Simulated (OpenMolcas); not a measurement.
## Mn⁴⁺: multiconfigurational calculation

- system: Mn⁴⁺, among 6 point charges of −2.2 e at 2.09 Å, octahedron (Oh), whose field is part of the energies.
- method: state-averaged CASSCF, active space 3 electrons in the shell 3d, basis ANO-RCC-VDZP, DKH2 scalar Hamiltonian, spin-orbit coupling by RASSI with atomic mean-field integrals (OpenMolcas)

The input:
```
&GATEWAY
Coord
1

Mn 0.0 0.0 0.0
Basis=ANO-RCC-VDZP
Group=XYZ
NoMove
AngMom=0.0 0.0 0.0
AMFI
XField
3 Angstrom 0
2.090000 0.000000 0.000000 -2.200000
0.000000 2.090000 0.000000 -2.200000
0.000000 0.000000 2.090000 -2.200000
&SEWARD
&RASSCF
FileOrb=start.orb
Symmetry=1
Spin=4
nActEl=3 0 0
Inactive=3 6
Ras2=5 0
CIRoot=10 10 1
SDav=10
CIMx=300
Iter=120 100
PrWF=0.3
OrbListing=Nothing
MaxOrb=0
>>> COPY $Project.JobIph JOB001
&RASSCF
FileOrb=start.orb
Symmetry=1
Spin=2
nActEl=3 0 0
Inactive=3 6
Ras2=5 0
CIRoot=40 40 1
SDav=40
CIMx=300
Iter=120 100
PrWF=0.3
OrbListing=Nothing
MaxOrb=0
>>> COPY $Project.JobIph JOB002
&RASSI
NrOfJobIphs=2 10 40
1 2 3 4 5 6 7 8 9 10
1 2 3 4 5 6 7 8 9 10 11 12 13 14 15 16 17 18 19 20 21 22 23 24 25 26 27
28 29 30 31 32 33 34 35 36 37 38 39 40
IphNames
JOB001
JOB002
EJob
SpinOrbit
DIPRint=1.0
SOCoupling=1000.0
Subsets=2
Property=9
'ANGMOM' 1 'ANGMOM' 2 'ANGMOM' 3 'MLTPL  1' 1 'MLTPL  1' 2 'MLTPL  1' 3
'AMFI' 1 'AMFI' 2 'AMFI' 3
SOProperty=3
'ANGMOM' 1 'ANGMOM' 2 'ANGMOM' 3
```

The file start.orb holds starting orbitals from an earlier step. A driver script formed the levels outside the program, from RASSI's spin-orbit matrix and the active-space energies, averaged over the components of each term or state.

Launched with:
```bash
OMP_NUM_THREADS=1 MOLCAS_MEM=1689 MOLCAS_PROJECT=a pymolcas a.inp > a.log  # once for each step of the input, in one work folder
```

The program's output (extracts):
```
--- SEWARD ---
Basis set label: MN.ANO-RCC...5S4P2D1F.

      Electronic valence basis set:
      ------------------
      Associated Effective Charge  25.000000 au
      Associated Actual Charge     25.000000 au
      Nuclear Model: Point charge

      Shell  nPrim  nBasis  Cartesian Spherical Contaminant
         s      21       5        X
         p      15       4        X
         d      10       2                 X
         f       6       1                 X
                  Relativistic Douglas-Kroll-Hess integrals:
                    - DKH order of Hamiltonian: 2
                    - DKH order of Properties : 0
                  Atomic mean-field integrals
--- RASSCF ---
Wave function specifications:
      -----------------------------

      Number of closed shell electrons          18
      Number of electrons in active shells       3
      Max number of holes in RAS1 space          0
      Max nr of electrons in RAS3 space          0
      Number of inactive orbitals                9
      Number of active orbitals                  5
      Number of secondary orbitals              20
      Spin quantum number                      1.5
      State symmetry                             1
Orbital specifications:
      -----------------------

      Symmetry species                           1   2
                                                ag  au
      Frozen orbitals                            0   0
      Inactive orbitals                          3   6
      Active orbitals                            5   0
      RAS1 orbitals                              0   0
      RAS2 orbitals                              5   0
      RAS3 orbitals                              0   0
      Secondary orbitals                         7  13
      Deleted orbitals                           0   0
      Number of basis functions                 15  19
      Number of CSFs                            10
      Number of root(s) required                10
      Iter CI   SX   CI       RASSCF       Energy    max ROT     max BLB   max BLB  Level Ln srch  Step   QN
          iter iter root      energy       change     param      element    value   shift minimum  type update
 Nr of preliminary CI iterations:   1
      Total energies have been shifted. Add                -1000.00 au
        1   1    5    0  -166.48569345    0.00E+00  -2.38E-01*   5  11 2 -5.90E-01*  0.00   0.00    SX    NO
        2   1    5    0  -166.87985426   -3.94E-01* -3.96E-02    6  12 2  2.08E-01*  0.00   0.00    SX    NO
        3   1    4    0  -166.89294401   -1.31E-02* -2.67E-02    6  12 2 -4.24E-02*  0.00   0.00    SX    NO
        4   1    4    0  -166.89479083   -1.85E-03*  1.14E-02    6  12 2  2.27E-02*  0.00   0.00    SX    NO
        5   1    4    0  -166.89514212   -3.51E-04* -3.59E-03    6  12 2 -9.88E-03*  0.00   0.69    QN   YES
        6   1    3    0  -166.89523615   -9.40E-05* -8.82E-05    6  12 2 -1.38E-04*  0.00   1.02    QN   YES
        7   1    2    0  -166.89523619   -4.13E-08*  7.64E-07    4  10 2  3.94E-06   0.00   1.00    QN   YES
        8   1    2    0  -166.89523619   -8.41E-12  -5.90E-08    6  12 2  2.47E-07   0.00   2.50    QN   YES
      Convergence after  8 iterations
        9   1    2    0  -166.89523619   -1.59E-12  -5.90E-08    6  12 2 -8.31E-09   0.00   2.50    QN   YES
      Natural orbitals and occupation numbers for root  1
      sym 1:   1.000000   1.000000  -0.000000  -0.000000   1.000000
      Natural orbitals and occupation numbers for root  2
      sym 1:   1.000000   0.078095   0.921905   0.078095   0.921905
      Natural orbitals and occupation numbers for root  3
      sym 1:   1.000000   0.921849   0.921849   0.078151   0.078151
::    RASSCF root number  1 Total energy:  -1166.93486968
::    RASSCF root number  2 Total energy:  -1166.92467243
::    RASSCF root number  3 Total energy:  -1166.92467243
::    RASSCF root number  4 Total energy:  -1166.92467243
::    RASSCF root number  5 Total energy:  -1166.91666825
::    RASSCF root number  6 Total energy:  -1166.91666825
::    RASSCF root number  7 Total energy:  -1166.91666825
::    RASSCF root number  8 Total energy:  -1166.83115673
::    RASSCF root number  9 Total energy:  -1166.83115673
::    RASSCF root number 10 Total energy:  -1166.83115673
--- RASSCF ---
Wave function specifications:
      -----------------------------

      Number of closed shell electrons          18
      Number of electrons in active shells       3
      Max number of holes in RAS1 space          0
      Max nr of electrons in RAS3 space          0
      Number of inactive orbitals                9
      Number of active orbitals                  5
      Number of secondary orbitals              20
      Spin quantum number                      0.5
      State symmetry                             1
Orbital specifications:
      -----------------------

      Symmetry species                           1   2
                                                ag  au
      Frozen orbitals                            0   0
      Inactive orbitals                          3   6
      Active orbitals                            5   0
      RAS1 orbitals                              0   0
      RAS2 orbitals                              5   0
      RAS3 orbitals                              0   0
      Secondary orbitals                         7  13
      Deleted orbitals                           0   0
      Number of basis functions                 15  19
      Number of CSFs                            40
      Number of root(s) required                40
      Iter CI   SX   CI       RASSCF       Energy    max ROT     max BLB   max BLB  Level Ln srch  Step   QN
          iter iter root      energy       change     param      element    value   shift minimum  type update
 Nr of preliminary CI iterations:   1
      Total energies have been shifted. Add                -1000.00 au
        1   1    3    0  -166.76178032    0.00E+00  -1.33E-02    6  13 1 -1.22E-02*  0.00   0.00    SX    NO
        2   1    4    0  -166.76243363   -6.53E-04*  3.96E-03    6  10 2 -1.16E-02*  0.00   0.00    SX    NO
        3   1    4    0  -166.76250865   -7.50E-05*  1.87E-03    6  10 2  4.42E-03*  0.00   0.00    SX    NO
        4   1    4    0  -166.76252301   -1.44E-05*  8.24E-04    6  10 2 -2.01E-03*  0.00   0.00    SX    NO
        5   1    4    0  -166.76252585   -2.84E-06* -2.53E-04    6  10 2  8.89E-04*  0.00   0.69    QN   YES
        6   1    2    0  -166.76252655   -6.95E-07* -2.20E-07    6  10 2  1.00E-06   0.00   1.00    QN   YES
        7   1    1    0  -166.76252655   -4.55E-13   7.79E-11    3   9 1  2.37E-08   0.00   1.01    QN   YES
      Convergence after  7 iterations
        8   1    1    0  -166.76252655   -2.27E-12   7.79E-11    3   9 1  2.37E-08   0.00   1.01    QN   YES
      Natural orbitals and occupation numbers for root  1
      sym 1:   0.814979   0.925859   0.208375   0.232214   0.818574
      Natural orbitals and occupation numbers for root  2
      sym 1:   0.887700   0.891296   0.232214   0.208375   0.780416
      Natural orbitals and occupation numbers for root  3
      sym 1:   0.809711   0.795858   0.229656   0.429959   0.734816
::    RASSCF root number  1 Total energy:  -1166.83447924
::    RASSCF root number  2 Total energy:  -1166.83447924
::    RASSCF root number  3 Total energy:  -1166.83319203
::    RASSCF root number  4 Total energy:  -1166.83319203
::    RASSCF root number  5 Total energy:  -1166.83319203
::    RASSCF root number  6 Total energy:  -1166.83205996
::    RASSCF root number  7 Total energy:  -1166.82803661
::    RASSCF root number  8 Total energy:  -1166.82803661
::    RASSCF root number  9 Total energy:  -1166.82803661
::    RASSCF root number 10 Total energy:  -1166.80542071
::    RASSCF root number 11 Total energy:  -1166.80542071
::    RASSCF root number 12 Total energy:  -1166.80542071
::    RASSCF root number 13 Total energy:  -1166.80316952
::    RASSCF root number 14 Total energy:  -1166.80316952
::    RASSCF root number 15 Total energy:  -1166.80316952
::    RASSCF root number 16 Total energy:  -1166.79819001
::    RASSCF root number 17 Total energy:  -1166.79819001
::    RASSCF root number 18 Total energy:  -1166.79627292
::    RASSCF root number 19 Total energy:  -1166.79627292
::    RASSCF root number 20 Total energy:  -1166.79627292
::    RASSCF root number 21 Total energy:  -1166.79474689
::    RASSCF root number 22 Total energy:  -1166.79474689
::    RASSCF root number 23 Total energy:  -1166.79474689
::    RASSCF root number 24 Total energy:  -1166.78644710
::    RASSCF root number 25 Total energy:  -1166.78644710
::    RASSCF root number 26 Total energy:  -1166.78644710
::    RASSCF root number 27 Total energy:  -1166.78241961
::    RASSCF root number 28 Total energy:  -1166.78241961
::    RASSCF root number 29 Total energy:  -1166.71145884
::    RASSCF root number 30 Total energy:  -1166.70984362
--- RASSI ---
SPIN-FREE ENERGIES:
  (Shifted by EMIN (a.u.) =      -1166.9348696763)

 SF State       Relative EMIN(au)   Rel lowest level(eV)    D:o, cm**(-1)      L_eff

     1             0.0000000000        0.0000000000              0.0000         3.0
     2             0.0101972460        0.2774812000           2238.0368         3.0
     3             0.0101972460        0.2774812000           2238.0368         3.0
     4             0.0101972460        0.2774812000           2238.0368         3.0
     5             0.0182014262        0.4952860392           3994.7513         3.0
     6             0.0182014262        0.4952860392           3994.7513         3.0
     7             0.0182014262        0.4952860392           3994.7513         3.0
    11             0.1003904406        2.7317630552          22033.1549         4.0
    12             0.1003904406        2.7317630552          22033.1549         4.0
    13             0.1016776493        2.7667897889          22315.6646         4.0
    14             0.1016776493        2.7667897889          22315.6646         4.0
    15             0.1016776493        2.7667897889          22315.6646         4.0
    16             0.1028097129        2.7975948066          22564.1238         4.0
     8             0.1037129495        2.8221731275          22762.3614         1.0
     9             0.1037129495        2.8221731275          22762.3614         1.0
    10             0.1037129495        2.8221731275          22762.3614         1.0
    17             0.1068330623        2.9070757210          23447.1470         4.0
    18             0.1068330623        2.9070757210          23447.1470         4.0
    19             0.1068330623        2.9070757210          23447.1470         4.0
    20             0.1294489697        3.5224859144          28410.7649         3.8
    21             0.1294489697        3.5224859144          28410.7649         3.8
    22             0.1294489697        3.5224859144          28410.7649         3.8
    23             0.1317001531        3.5837437338          28904.8425         4.7
    24             0.1317001531        3.5837437338          28904.8425         4.7
    25             0.1317001531        3.5837437338          28904.8425         4.7
    26             0.1366796666        3.7192431998          29997.7194         4.5
    27             0.1366796666        3.7192431998          29997.7194         4.5
    28             0.1385967598        3.7714099643          30418.4728         4.3
    29             0.1385967598        3.7714099643          30418.4728         4.3
    30             0.1385967598        3.7714099643          30418.4728         4.3
    31             0.1401227815        3.8129351295          30753.3958         4.0
    32             0.1401227815        3.8129351295          30753.3958         4.0
    33             0.1401227815        3.8129351295          30753.3958         4.0
    34             0.1484225813        4.0387841861          32574.9913         2.6
    35             0.1484225813        4.0387841861          32574.9913         2.6
    36             0.1484225813        4.0387841861          32574.9913         2.6
    37             0.1524500690        4.1483777121          33458.9227         2.9
    38             0.1524500690        4.1483777121          33458.9227         2.9
    39             0.2234108407        6.0793186777          49033.0119         3.0
    40             0.2250260609        6.1232710593          49387.5118         3.0
Eigenvalues of complex Hamiltonian:
   -----------------------------------
  (Shifted by EMIN (a.u.) =      -1166.9348696763)

 SO State       Relative EMIN(au)   Rel lowest level(eV)    D:o, cm**(-1)     J-value

     1            -0.0006974852        0.0000000000              0.0000         2.4
     2            -0.0006974852        0.0000000000              0.0000         2.4
     3            -0.0006974852        0.0000000000              0.0000         2.4
     4            -0.0006974852        0.0000000000              0.0000         2.4
     5             0.0091843374        0.2688980900           2168.8094         2.4
     6             0.0091843374        0.2688980900           2168.8094         2.4
     7             0.0094828082        0.2770198952           2234.3161         2.3
     8             0.0094828082        0.2770198952           2234.3161         2.3
     9             0.0094828082        0.2770198952           2234.3161         2.4
    10             0.0094828082        0.2770198952           2234.3161         2.4
    11             0.0101471451        0.2950974234           2380.1212         2.6
    12             0.0101471451        0.2950974234           2380.1212         3.0
    13             0.0101471451        0.2950974234           2380.1212         2.6
    14             0.0101471451        0.2950974234           2380.1212         3.0
    15             0.0105251239        0.3053827500           2463.0780         2.9
    16             0.0105251239        0.3053827500           2463.0780         2.9
    17             0.0168488700        0.4774606463           3850.9798         2.4
    18             0.0168488700        0.4774606463           3850.9798         2.4
    19             0.0175881517        0.4975775270           4013.2334         3.0
    20             0.0175881517        0.4975775270           4013.2334         3.0
    21             0.0175881517        0.4975775270           4013.2334         2.7
    22             0.0175881517        0.4975775270           4013.2334         2.7
    23             0.0195325089        0.5504861820           4439.9705         2.7
    24             0.0195325089        0.5504861820           4439.9705         2.7
    25             0.0195325089        0.5504861820           4439.9705         3.8
    26             0.0195325089        0.5504861820           4439.9705         3.8
    27             0.0206475650        0.5808284046           4684.6970         3.5
    28             0.0206475650        0.5808284046           4684.6970         3.5
    29             0.0994522194        2.7252122937          21980.3195         3.1
    30             0.0994522194        2.7252122937          21980.3195         3.1
    31             0.0994522194        2.7252122937          21980.3195         2.8
    32             0.0994522194        2.7252122937          21980.3195         2.8
    33             0.1006335605        2.7573582227          22239.5939         2.7
    34             0.1006335605        2.7573582227          22239.5939         2.7
    35             0.1019339929        2.7927447900          22525.0058         3.3
    36             0.1019339929        2.7927447900          22525.0058         3.3
    37             0.1019339929        2.7927447900          22525.0058         2.9
    38             0.1019339929        2.7927447900          22525.0058         2.9
    39             0.1019569924        2.7933706393          22530.0536         0.6
    40             0.1019569924        2.7933706393          22530.0536         0.6
    41             0.1028198526        2.8168502614          22719.4295         2.1
Weights of the five most important spin-orbit-free states for each spin-orbit state.

 SO State  Total energy (au)           Spin-free states, spin, and weights
 -------------------------------------------------------------------------------------------------------
    1        -0.000697       1 1.5  0.9411    2 1.5  0.0248    4 1.5  0.0246    3 1.5  0.0082    6 1.5  0.0003
    2        -0.000697       1 1.5  0.9411    3 1.5  0.0275    4 1.5  0.0185    2 1.5  0.0115    7 1.5  0.0003
    3        -0.000697       1 1.5  0.9411    3 1.5  0.0233    2 1.5  0.0224    4 1.5  0.0117    7 1.5  0.0003
    4        -0.000697       1 1.5  0.9411    4 1.5  0.0219    2 1.5  0.0180    3 1.5  0.0177    7 1.5  0.0003
    5         0.009184       4 1.5  0.3261    3 1.5  0.3261    2 1.5  0.3261    6 1.5  0.0071    5 1.5  0.0071
    6         0.009184       4 1.5  0.3261    2 1.5  0.3261    3 1.5  0.3261    5 1.5  0.0071    6 1.5  0.0071
    7         0.009483       4 1.5  0.5032    2 1.5  0.2285    3 1.5  0.1232    7 1.5  0.0675    6 1.5  0.0520
    8         0.009483       4 1.5  0.5115    3 1.5  0.1788    2 1.5  0.1645    6 1.5  0.0607    7 1.5  0.0603
    9         0.009483       3 1.5  0.4467    2 1.5  0.3414    5 1.5  0.0788    4 1.5  0.0667    6 1.5  0.0295
   10         0.009483       2 1.5  0.4054    3 1.5  0.3911    5 1.5  0.0802    4 1.5  0.0584    1 1.5  0.0221
   11         0.010147       4 1.5  0.5435    2 1.5  0.2187    3 1.5  0.1662    1 1.5  0.0352    7 1.5  0.0185
   12         0.010147       3 1.5  0.4527    2 1.5  0.4002    4 1.5  0.0755    1 1.5  0.0352    5 1.5  0.0226
```

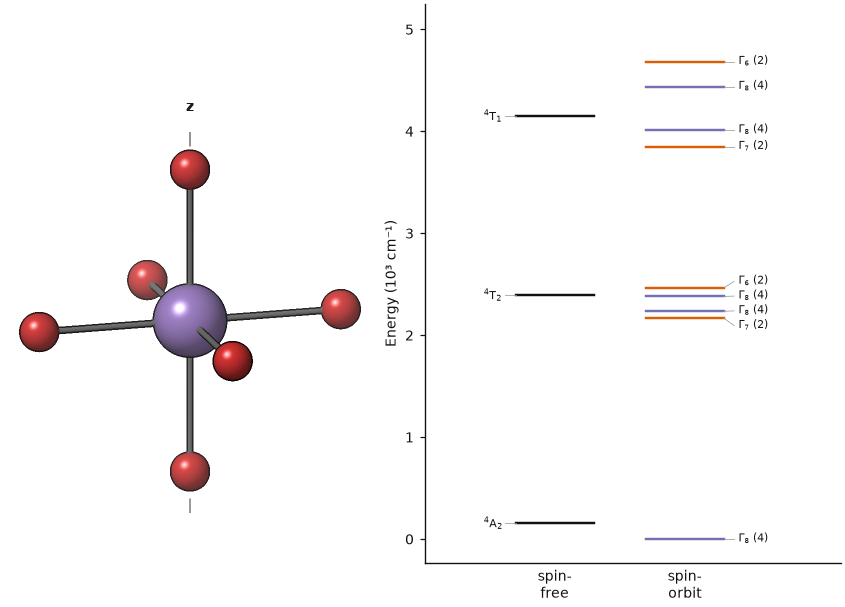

Mn⁴⁺ (3d³) among 6 point charges of −2.2 e at 2.09 Å, arranged as: octahedron (Oh), with its levels. Labels give the representation in O, Td, D4 or D3 as the site allows (double group for half-integer spin) where it could be assigned and, in brackets, the degeneracy; spin-free states, where drawn, share the zero of the spin-orbit levels. The ground level is Γ₈, 4-fold degenerate, 100 % from states of spin multiplicity 4. The next level lies at 2,170 cm⁻¹ (Γ₇). The lowest spin-free state is ⁴A₂, from the free-ion F term; of the same spin there follow at 2,240 cm⁻¹ (⁴T₂) and 3,990 cm⁻¹ (⁴T₁) above it. A ligand-field fit to the spin-free states gives |10Dq| = 2,330 cm⁻¹, B = 1,330 and C = 5,020 cm⁻¹ (rms misfit 50 cm⁻¹).

Summary:

- outcome: converged
- energy of the lowest spin-free term: −1166.93487 hartree
- energy of the lowest spin-orbit level: −1166.93557 hartree
- largest spread among components of a term: 0.0 cm⁻¹
- hardware: 1 CPU thread, shared host
- wall time: 9.5 s

Notes:

Without dynamic correlation the splittings between terms come out too large, often by 20 to 50 %. Caveats: point charges lack covalency, field too small at true ligand charges.
